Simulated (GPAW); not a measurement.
# What local fields do to AlN

AlN (space group P6₃mc, No. 186), a = 3.113 Å and c = 4.981 Å. GPAW computed the response with LDA, in the random-phase approximation with local fields, on a mesh of 18 × 18 × 12 k-points, with Lorentzian lines of 0.20 eV full width, widened afterwards by a Gaussian of 0.31 eV to dampen the ripples of the k-mesh. The field points along the optic axis.

An outer field makes the electrons answer unevenly within the cell, and that unevenness acts back on them. Leaving it out gives the dashed curve.

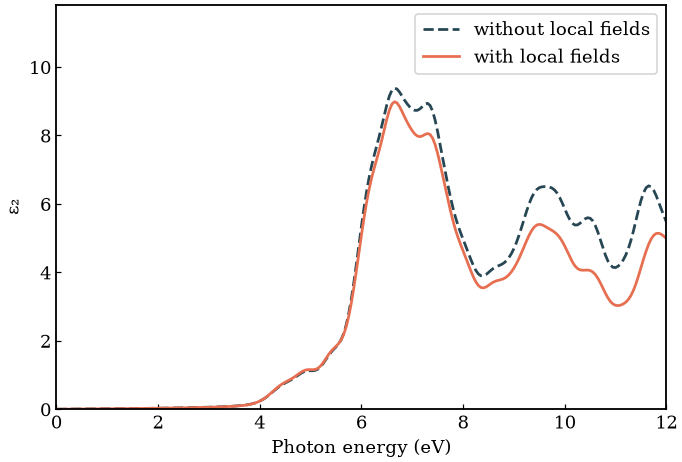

Local fields take the electrons' dielectric constant ε∞ from 4.89 to 4.61, a change of −5.6 %. Over the range shown they shrink the area under ε₂ by 13 %. The tallest peak of ε₂ stays near 6.7 eV while its height goes from 9.39 to 8.99.

Small bumps, above all near the onset, can be left over from the k-mesh. The attraction between electron and hole is left out; it would move strength to lower energies. LDA as a rule gives too small a gap, so direct absorption probably starts at a higher energy in the real crystal.

Wall times in the study that this comes from, which may hold more runs than are used here (GPAW, LDA, AlN, 4 atoms, cutoff 450 eV), all on 1 thread of Arm Neoverse V2, shared host:

| run | k-mesh | local-field cutoff | wall time |
| --- | --- | --- | --- |
| SCF | 8×8×5 | – | 6.3 s |
| states at fixed density | 18×18×12 | – | 2.9 min |
| dielectric function | 18×18×12 | 60 eV | 18 s |

Each time is that of one step. Some steps read the files of earlier runs, which need not all be listed here.
